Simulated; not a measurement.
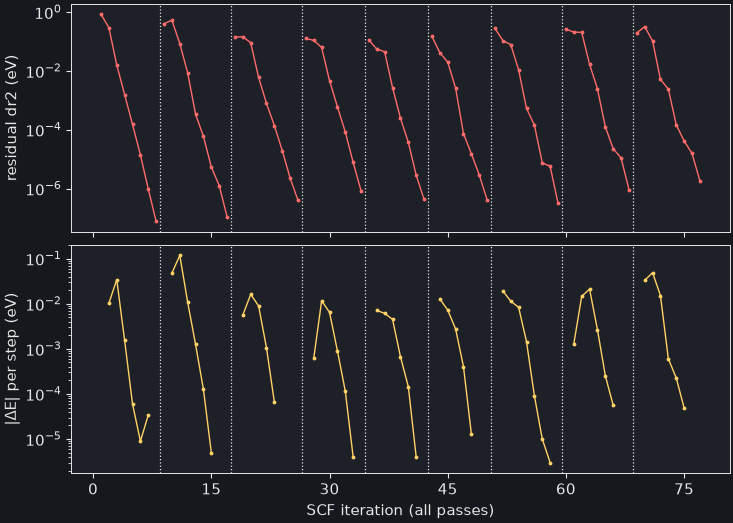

Convergence history. SCF iterations of a calculation: density residual dr2, step-to-step change of the Harris–Foulkes energy. The run: TeWS$_{4}$ (P1, 12 atoms in the cell), by the program, DFT PBE, scalar-relativistic, plane waves, PAW; cutoff 420 eV, 8×4×2 k-mesh, Gaussian smearing of 0.2 eV. Each stretch between dotted lines is the SCF of one geometry step of a relaxation. Energy differences below 3 × 10⁻⁶ eV aren't drawn. The starting density is a sum of atomic densities corrected by a trained network.

It did not finish: the time limit cut it off after 77 iterations in all. There are 9 passes, of 8, 9, 9, 8, 8, 8, 9, 9 and 9 iterations. In pass 9, the residual is still falling at the last step (down to 1.8 × 10⁻⁶). The residual starts near 0.8 and ends near 2 × 10⁻⁶ eV.

Time and hardware: the PBE cell relaxation behind this (12 atoms in its input) was stopped at its time limit after 9.5 min of wall time on one thread of Intel Xeon at 2.7 GHz, with a peak memory of 0.79 GiB. The host was shared, so the time is rough. The program was a development build.
